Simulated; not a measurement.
**Run report: NbSb2, single-point calculation**

- system: NbSb2 (C2/m, 6 atoms in the cell)
- method: DFT PBE, spin-orbit coupling, plane waves, PAW; levels and slopes on a dense k mesh at the converged density

The structure derives from an entry of the Crystallography Open Database. Figures and captions count atoms from 1; the log counts them from 0 in places.

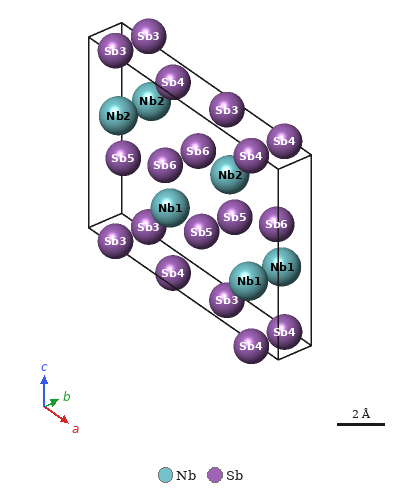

The structure (spheres-only view of the cell 2 times as large as that of the calculation, set on its symmetry axes, seen slightly off an axis; atoms are numbered from 1 in the order of the input).

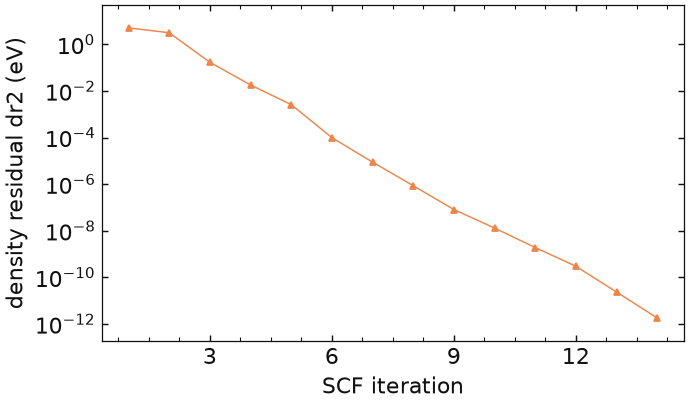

Convergence of the self-consistent field: density residual dr2 against the SCF iteration. The residual falls at every step.

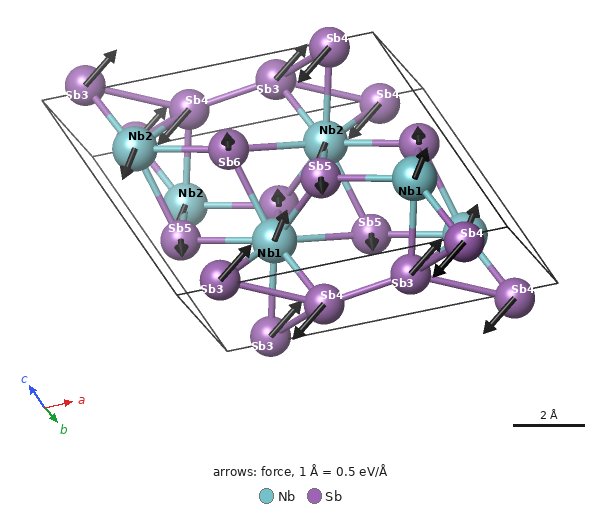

Forces on the atoms as black arrows (ball-and-stick view of the cell 2 times as large as that of the calculation, set on its symmetry axes, seen at an oblique angle; atoms are numbered from 1 in the order of the input). The largest act on Sb3, Sb4 (0.69 eV/Å); Nb1, Nb2 (0.50 eV/Å); Sb5, Sb6 (0.29 eV/Å). The geometry is not a stationary point of this energy.

The input and output of the run follow.

### Input file
```yaml
crystal:
  lattice:
    - [5.1195, -1.81595, 0.0]
    - [5.1195, 1.81595, 0.0]
    - [-4.1753136159, 0.0, 7.2114939651]
  atoms:
    - { symbol: Nb, position: [0.843, 0.843, 0.304] }
    - { symbol: Nb, position: [0.157, 0.157, 0.696] }
    - { symbol: Sb, position: [0.142, 0.142, 0.027] }
    - { symbol: Sb, position: [0.858, 0.858, 0.973] }
    - { symbol: Sb, position: [0.596, 0.596, 0.393] }
    - { symbol: Sb, position: [0.404, 0.404, 0.607] }
basis:
  ecutwfc: 420
kpoints:
  mp_grid: { grid: [12, 12, 6] }
hamiltonian:
  xc: pbe
scf:
  occupations: { method: gaussian, width: 0.05 }
output:
  forces: true
  eigenvalues: true
  eigenstates:
    nscf_kmesh: { grid: [22, 22, 10] }
    top_band: c12
    de_dk: true
    localisation: true
  stress: true
checkpoint:
  write: ck
  compress: false
  write_wavefunctions: false
  write_every: 100000
magnetization:
  noncollinear: true
  spin_orbit: true
```

Command:
```bash
dft run input.yaml --threads 4 --pin off --max-ram 10240MiB --backend cpu --events-out ev --progress --plain --runs-dir out
```

### What the program printed
```
Engine: dft, aarch64-unknown-linux-gnu
Pseudopotentials: kind: paw_fr
Pseudopotential: Nb, paw_fr, valence charge 13, recommended cutoff 420 eV (normal), Nb.paw#standard-fr
Pseudopotential: Sb, paw_fr, valence charge 15, recommended cutoff 420 eV (normal), Sb.paw#standard-fr
Functional definition: PBE
  parameter kappa = 0.804
  parameter beta = 0.06672455060314922
  exchange = pbe_x(kappa = kappa, mu = beta*pi^2/3)
  correlation = pbe_c(beta = beta)
non-collinear run that drives no moment, with spin-orbit: no starting moment large enough to seed its density (crystal.atoms[].spin), no starting occupations that ask for one, no magnetisation constraint and no magnetic field, so the semilocal B_xc is pinned to zero
Crystal: 6 atoms, lattice volume = 134.087 Å³
Basis set: ecut = 420 eV, 2605 PW (Γ), exchange–correlation on 80×80×120 points (8 copies of the dense FFT grid, shifted against one another)
Bands: 104, of which v1, the nominal top of the filled ones, is band 86 counted from 1 (85 counted from 0)
Symmetry: 4 space group operations + 4 with time reversal
Magnetic group: BNS 12.59 (UNI 66), of the structure as read, at distance tolerance 5.1e-5 Å
k-points: 242 of 864
Projection manifold: j_resolved (fully-relativistic pseudo-atomic orbitals)
Non-local potential: Nb, projectors of the file, l = 0: 3, l = 1: 4, l = 2: 4, l = 3: 2
Non-local potential: Sb, projectors of the file, l = 0: 2, l = 1: 4, l = 2: 4, l = 3: 4
PAW form: soft (Blöchl's): semilocal exchange-correlation on the pseudo side does not see the compensation charge
PAW one-centre angular grid: Nb, 590 points (default); XC on 64 Gauss nodes
PAW one-centre angular grid: Sb, 590 points (default); XC on 96 Gauss nodes
Initial density: superposition of atomic densities (chi_scale 0.1, normalization cell, long waves kept (reshape's long-wave potential 0.05 eV rms))
Initial wavefunctions: pseudopotential atomic-orbital guess
Functional: x = pbe(κ = 0.804, μ = 0.2195149727645171), c = pbe(β = 0.06672455060314922)
SCF iter   1: F=—  HF=-35056.754016 eV  |F-HF|=—  |Δ(HF+E_count)|=         —  Δρ=3.73e-2  dr2=5.08e0  dr2_m=0.00e0 (ungated)  ethr=3.10e-3  |M|=0.00e0 ∫|m|=0.00e0 μB  |m|>n=0.0e0 m-floor=0.0e0 τ_xc=0.0e0  β_m=0.30  ⟨swp⟩=6.3  Hψ=62858  notcnv=0  defer=352
preconditioner: auto → Kerker (q_TF=auto, 2.534 Å⁻¹)  [metal: Δε(μ)=0.005 eV  Ē_g=6.827 eV  σ=0.050 eV  W_gap=0.06  n_scr=34 (ndim 8)  ℏωp=17.6 eV  f_vac=0.000  D(μ)=0.97/eV (n_scr^D=2)]
spin=Noncollinear: Kerker preconditioning applied to the charge; magnetization (m_x, m_y, m_z) channels mix plain (no charge-response kernel on spin).
SCF iter   2: F=—  HF=-35056.325128 eV  |F-HF|=—  |Δ(HF+E_count)|=   4.29e-1  Δρ=2.96e-2  dr2=3.13e0  dr2_m=0.00e0 (ungated)  ethr=3.10e-3  |M|=0.00e0 ∫|m|=0.00e0 μB  |m|>n=0.0e0 m-floor=0.0e0 τ_xc=0.0e0  β_m=0.65  ⟨swp⟩=1.0  Hψ=14521  notcnv=0  defer=1112
SCF iter   3: F=—  HF=-35055.678439 eV  |F-HF|=—  |Δ(HF+E_count)|=   6.47e-1  Δρ=5.49e-3  dr2=1.69e-1  dr2_m=0.00e0 (ungated)  ethr=3.10e-3  |M|=0.00e0 ∫|m|=0.00e0 μB  |m|>n=0.0e0 m-floor=0.0e0 τ_xc=0.0e0  β_m=0.69  ⟨swp⟩=2.3  Hψ=15675  notcnv=0  defer=1112
SCF iter   4: F=—  HF=-35055.654731 eV  |F-HF|=—  |Δ(HF+E_count)|=   2.37e-2  Δρ=2.57e-3  dr2=1.80e-2  dr2_m=0.00e0 (ungated)  ethr=1.96e-4  |M|=0.00e0 ∫|m|=0.00e0 μB  |m|>n=0.0e0 m-floor=0.0e0 τ_xc=0.0e0  β_m=0.85  ⟨swp⟩=2.1  Hψ=15468  notcnv=0  defer=2858
SCF iter   5: F=—  HF=-35055.653636 eV  |F-HF|=—  |Δ(HF+E_count)|=   1.09e-3  Δρ=9.28e-4  dr2=2.58e-3  dr2_m=0.00e0 (ungated)  ethr=2.09e-5  |M|=0.00e0 ∫|m|=0.00e0 μB  |m|>n=0.0e0 m-floor=0.0e0 τ_xc=0.0e0  β_m=0.92  ⟨swp⟩=2.0  Hψ=13758  notcnv=0  defer=2856
SCF iter   6: F=—  HF=-35055.653440 eV  |F-HF|=—  |Δ(HF+E_count)|=   1.97e-4  Δρ=2.04e-4  dr2=9.89e-5  dr2_m=0.00e0 (ungated)  ethr=3.00e-6  |M|=0.00e0 ∫|m|=0.00e0 μB  |m|>n=0.0e0 m-floor=0.0e0 τ_xc=0.0e0  β_m=0.96  ⟨swp⟩=2.0  Hψ=14841  notcnv=0  defer=2854
SCF iter   7: F=—  HF=-35055.653448 eV  |F-HF|=—  |Δ(HF+E_count)|=   8.08e-6  Δρ=6.15e-5  dr2=8.78e-6  dr2_m=0.00e0 (ungated)  ethr=1.15e-7  |M|=0.00e0 ∫|m|=0.00e0 μB  |m|>n=0.0e0 m-floor=0.0e0 τ_xc=0.0e0  β_m=0.98  ⟨swp⟩=2.0  Hψ=14785  notcnv=0  defer=2854
SCF iter   8: F=—  HF=-35055.653450 eV  |F-HF|=—  |Δ(HF+E_count)|=   2.64e-6  Δρ=2.04e-5  dr2=8.55e-7  dr2_m=0.00e0 (ungated)  ethr=1.02e-8  |M|=0.00e0 ∫|m|=0.00e0 μB  |m|>n=0.0e0 m-floor=0.0e0 τ_xc=0.0e0  β_m=0.99  ⟨swp⟩=2.0  Hψ=19628  notcnv=0  defer=2854
SCF iter   9: F=—  HF=-35055.653406 eV  |F-HF|=—  |Δ(HF+E_count)|=   4.48e-5  Δρ=6.93e-6  dr2=8.12e-8  dr2_m=0.00e0 (ungated)  ethr=9.94e-10  |M|=0.00e0 ∫|m|=0.00e0 μB  |m|>n=0.0e0 m-floor=0.0e0 τ_xc=0.0e0  β_m=1.00  ⟨swp⟩=2.0  Hψ=19853  notcnv=0  defer=2854
SCF iter  10: F=—  HF=-35055.653406 eV  |F-HF|=—  |Δ(HF+E_count)|=   3.71e-9  Δρ=2.31e-6  dr2=1.30e-8  dr2_m=0.00e0 (ungated)  ethr=9.45e-11  |M|=0.00e0 ∫|m|=0.00e0 μB  |m|>n=0.0e0 m-floor=0.0e0 τ_xc=0.0e0  β_m=1.00  ⟨swp⟩=2.0  Hψ=18643  notcnv=0  defer=2854
SCF iter  11: F=—  HF=-35055.653406 eV  |F-HF|=—  |Δ(HF+E_count)|=  5.09e-11  Δρ=8.21e-7  dr2=1.90e-9  dr2_m=0.00e0 (ungated)  ethr=1.52e-11  |M|=0.00e0 ∫|m|=0.00e0 μB  |m|>n=0.0e0 m-floor=0.0e0 τ_xc=0.0e0  β_m=0.96  ⟨swp⟩=2.0  Hψ=18660  notcnv=0  defer=2854
SCF iter  12: F=—  HF=-35055.653406 eV  |F-HF|=—  |Δ(HF+E_count)|=  1.82e-10  Δρ=3.32e-7  dr2=2.98e-10  dr2_m=0.00e0 (ungated)  ethr=2.21e-12  |M|=0.00e0 ∫|m|=0.00e0 μB  |m|>n=0.0e0 m-floor=0.0e0 τ_xc=0.0e0  β_m=0.98  ⟨swp⟩=3.0  Hψ=21177  notcnv=0  defer=2854
SCF iter  13: F=—  HF=-35055.653406 eV  |F-HF|=—  |Δ(HF+E_count)|=  2.18e-11  Δρ=1.00e-7  dr2=2.34e-11  dr2_m=0.00e0 (ungated)  ethr=1.00e-12  |M|=0.00e0 ∫|m|=0.00e0 μB  |m|>n=0.0e0 m-floor=0.0e0 τ_xc=0.0e0  β_m=0.99  ⟨swp⟩=2.0  Hψ=12642  notcnv=0  defer=2854
SCF iter  14: F=-35055.653406 eV  HF=-35055.653406 eV  |F-HF|=0.00e0  |Δ(HF+E_count)|=  7.28e-12  Δρ=2.61e-8  dr2=1.80e-12  dr2_m=0.00e0 (ungated)  ethr=1.00e-12  |M|=0.00e0 ∫|m|=0.00e0 μB  |m|>n=0.0e0 m-floor=0.0e0 τ_xc=0.0e0  ⟨swp⟩=12.5  Hψ=67640  notcnv=0
SCF 1 converged in 14 iterations: F = -35055.653406 eV  dr2 = 1.80e-12
  greatest PAW one-centre occupation: 0.998 electrons in one spin orbital (limit 2), on the Nb atom at site 1 (counted from 0), in its partial waves of l = 0
NSCF: frozen V_eff on 1278 k-points
SCF converged after 14 iterations
Magnetization: |M| = 0.0000 μB,  M = (+0.0000, +0.0000, +0.0000) μB
Absolute magnetization: 0.0000 μB (∫|m|)
  site 0: m = (+0.0000, +0.0000, +0.0000) μB, |m| = 0.0000 μB  (R = 1.17 Å)
  site 1: m = (+0.0000, +0.0000, +0.0000) μB, |m| = 0.0000 μB  (R = 1.17 Å)
  site 2: m = (+0.0000, +0.0000, +0.0000) μB, |m| = 0.0000 μB  (R = 1.12 Å)
  site 3: m = (+0.0000, +0.0000, +0.0000) μB, |m| = 0.0000 μB  (R = 1.12 Å)
  site 4: m = (+0.0000, +0.0000, +0.0000) μB, |m| = 0.0000 μB  (R = 1.20 Å)
  site 5: m = (+0.0000, +0.0000, +0.0000) μB, |m| = 0.0000 μB  (R = 1.20 Å)
Free energy (F): -35055.653406 eV
Harris-Foulkes:  -35055.653406 eV  (|F-HF|=0.00e0)
Internal energy: -35055.652308 eV  (E = F + TS)
E sigma→0 (E₀):  -35055.652857 eV
Entropy (-TS):   -0.001098 eV (-0.183 meV/atom)
Fermi energy:    14.255436 eV
--- Per-component energies (eV) ---
  E_band       = -649.563828
  E_kinetic    = 1623.436987
  E_local      = -7105.133580  (includes V_loc(G=0)·N_el)
  E_nonlocal   = 1697.034739
  E_hartree    = 3078.387425
  E_xc         = -908.220226
  E_vxc        = -815.603797  (∫ρ·V_xc dr)
  E_paw        = -24468.194362  (= ΣΔE_a)
  E_vpaw       = -2206.073055  (= ΣTr[D̂ρ^β])
  E_aug_tail   = 0.000008  (compensation charges beyond the density's cutoff)
  E_ewald      = -8972.963299
  E_smearing   = -0.001098  (= −TS)
  E_closure    = -0.000000  (closes the sum)
  Σ components = -35055.653406   (vs F -35055.653406, Δ=0.00e0)
--- Forces (eV/Å), atoms counted from 1 ---
  atom   1  Nb     0.19523174    -0.00000000     0.46454809
  atom   2  Nb    -0.19523174     0.00000000    -0.46454809
  atom   3  Sb     0.49092542    -0.00000000     0.47847779
  atom   4  Sb    -0.49092542     0.00000000    -0.47847779
  atom   5  Sb     0.02405300    -0.00000000    -0.28894594
  atom   6  Sb    -0.02405300     0.00000000     0.28894594
  max |Σ_I F_I| component: 5.55e-17 eV/Å
--- Stress (GPa, compression-positive) ---
        5.062049       0.000000      -0.777724
        0.000000       2.350683      -0.000000
       -0.777724      -0.000000       3.953299
  P = ⅓ Tr σ = 3.7887 GPa (37.887 kbar)
--- Band table (eV; the first three rows and the last of 242) ---
  k-point 0: bands = ["-40.7115", "-40.7115", "-40.6990", "-40.6990", "-18.2714", "-18.2714", "-18.2390", "-18.2390", "-16.2138", "-16.2138", "-16.2132", "-16.2132", "-16.1602", "-16.1602", "-16.1099", "-16.1099", "-15.3979", "-15.3979", "-15.3104", "-15.3104", "-15.2656", "-15.2656", "-15.2477", "-15.2477", "-15.1518", "-15.1518", "-15.1469", "-15.1469", "-15.1249", "-15.1249", "-15.0907", "-15.0907", "-14.2011", "-14.2011", "-14.0956", "-14.0956", "-14.0597", "-14.0597", "-14.0478", "-14.0478", "-14.0226", "-14.0226", "-13.9870", "-13.9870", "-13.9314", "-13.9314", "-13.9215", "-13.9215", "-13.8963", "-13.8963", "-13.8867", "-13.8867", "-13.8846", "-13.8846", "-13.8560", "-13.8560", "1.7775", "1.7775", "3.7141", "3.7141", "5.4619", "5.4619", "6.9845", "6.9845", "8.6426", "8.6426", "9.5109", "9.5109", "10.0188", "10.0188", "11.6457", "11.6457", "12.5456", "12.5456", "12.6991", "12.6991", "12.7245", "12.7245", "12.8322", "12.8322", "13.2905", "13.2905", "13.6476", "13.6476", "13.9423", "13.9423", "14.7426", "14.7426", "15.5667", "15.5667", "16.4091", "16.4091", "16.6236", "16.6236", "17.0905", "17.0905", "17.1715", "17.1715", "17.3377", "17.3377", "18.3556", "18.3556", "18.7407", "18.7407"]
  k-point 1: bands = ["-40.7115", "-40.7115", "-40.6991", "-40.6991", "-18.2716", "-18.2716", "-18.2387", "-18.2387", "-16.2219", "-16.2219", "-16.2062", "-16.2062", "-16.1616", "-16.1616", "-16.1070", "-16.1070", "-15.3978", "-15.3978", "-15.3108", "-15.3108", "-15.2655", "-15.2655", "-15.2472", "-15.2472", "-15.1518", "-15.1518", "-15.1470", "-15.1470", "-15.1249", "-15.1249", "-15.0913", "-15.0913", "-14.2011", "-14.2011", "-14.0956", "-14.0956", "-14.0597", "-14.0597", "-14.0477", "-14.0477", "-14.0224", "-14.0224", "-13.9868", "-13.9868", "-13.9316", "-13.9316", "-13.9216", "-13.9216", "-13.8964", "-13.8964", "-13.8869", "-13.8869", "-13.8846", "-13.8846", "-13.8559", "-13.8559", "1.8471", "1.8471", "3.5074", "3.5074", "5.5928", "5.5928", "6.9980", "6.9980", "8.7188", "8.7188", "9.6065", "9.6065", "9.9982", "9.9982", "11.7380", "11.7380", "12.2536", "12.2536", "12.5587", "12.5587", "12.7482", "12.7482", "12.9441", "12.9441", "13.3455", "13.3455", "13.5881", "13.5881", "13.7863", "13.7863", "14.8463", "14.8463", "15.6773", "15.6773", "16.1942", "16.1942", "16.4920", "16.4920", "17.0160", "17.0160", "17.2046", "17.2046", "17.3872", "17.3872", "18.4251", "18.4251", "18.8021", "18.8021"]
  k-point 2: bands = ["-40.7114", "-40.7114", "-40.6991", "-40.6991", "-18.2722", "-18.2722", "-18.2382", "-18.2382", "-16.2291", "-16.2291", "-16.2005", "-16.2005", "-16.1649", "-16.1649", "-16.1015", "-16.1015", "-15.3977", "-15.3977", "-15.3114", "-15.3114", "-15.2652", "-15.2652", "-15.2461", "-15.2461", "-15.1517", "-15.1517", "-15.1472", "-15.1472", "-15.1249", "-15.1249", "-15.0925", "-15.0925", "-14.2010", "-14.2010", "-14.0954", "-14.0954", "-14.0597", "-14.0597", "-14.0476", "-14.0476", "-14.0219", "-14.0219", "-13.9865", "-13.9865", "-13.9320", "-13.9320", "-13.9219", "-13.9219", "-13.8966", "-13.8966", "-13.8873", "-13.8873", "-13.8846", "-13.8846", "-13.8559", "-13.8559", "2.0328", "2.0328", "3.1050", "3.1050", "5.7871", "5.7871", "7.0164", "7.0164", "8.9640", "8.9640", "9.7225", "9.7225", "10.0473", "10.0473", "11.5721", "11.5721", "12.0234", "12.0234", "12.5131", "12.5131", "12.6680", "12.6680", "12.9125", "12.9125", "13.4093", "13.4093", "13.5063", "13.5063", "13.7559", "13.7559", "14.7487", "14.7487", "15.9105", "15.9105", "16.0064", "16.0064", "16.3527", "16.3527", "16.8347", "16.8347", "17.1800", "17.1800", "17.3722", "17.3722", "18.4650", "18.4650", "18.6748", "18.6748"]
  k-point 241: bands = ["-40.7114", "-40.7114", "-40.6990", "-40.6990", "-18.2723", "-18.2723", "-18.2394", "-18.2394", "-16.2204", "-16.2204", "-16.2041", "-16.2041", "-16.1615", "-16.1615", "-16.1085", "-16.1085", "-15.3682", "-15.3682", "-15.3496", "-15.3496", "-15.2701", "-15.2701", "-15.2409", "-15.2409", "-15.1613", "-15.1613", "-15.1443", "-15.1443", "-15.1113", "-15.1113", "-15.1094", "-15.1094", "-14.1722", "-14.1722", "-14.1509", "-14.1509", "-14.0378", "-14.0378", "-14.0240", "-14.0240", "-14.0083", "-14.0083", "-14.0054", "-14.0054", "-13.9372", "-13.9372", "-13.9224", "-13.9224", "-13.8963", "-13.8963", "-13.8897", "-13.8897", "-13.8683", "-13.8683", "-13.8643", "-13.8643", "3.2502", "3.2502", "3.2934", "3.2934", "4.7034", "4.7034", "4.8619", "4.8619", "8.9512", "8.9512", "9.0975", "9.0975", "12.1020", "12.1020", "12.5220", "12.5220", "12.6895", "12.6895", "12.7531", "12.7531", "12.8624", "12.8624", "13.2718", "13.2718", "13.6194", "13.6194", "13.7902", "13.7902", "14.4081", "14.4081", "14.5712", "14.5712", "15.4273", "15.4273", "15.6766", "15.6766", "16.1064", "16.1064", "16.8344", "16.8344", "17.1220", "17.1220", "17.2703", "17.2703", "18.1077", "18.1077", "18.5097", "18.5097"]
--- Fermi surface from the table of eigenstates, both spin states counted (twice the sheets' area in a run without spin) ---
  How far the three rows differ hints at the mesh's error and does not bound it.
  reading                E - E_F (eV)   area (Å⁻²)  resistivity times mean free path along x, y, z (Ω·m²), under one mean free path over the surface
  by tetrahedra               -0.0110        2.890  9.4843e-15  1.0458e-14  1.2115e-14
  by the states' slopes       -0.0041        3.514  8.8122e-15  8.5682e-15  8.7587e-15
  on every second point       -0.0154        1.882  1.4145e-14  1.5720e-14  2.0017e-14
```

### Key numbers

| quantity | value |
| --- | --- |
| outcome | converged |
| space group (tolerance 0.01 Å) | C2/m (12) |
| electrons treated | 86 |
| free energy | −35055.6534 eV |
| Fermi energy | 14.255 eV |
| net moment of the cell | 0.00 μB |
| integrated absolute moment | 0.00 μB |
| pressure | 3.79 GPa |
| largest force (length of the vector) | 0.686 eV/Å |
| hardware | 4 threads of Arm Neoverse V1, 24 GiB of memory available, shared host |
| wall time | 38 min (CPU time 2.5 h) |
| peak memory | 6.6 GiB |
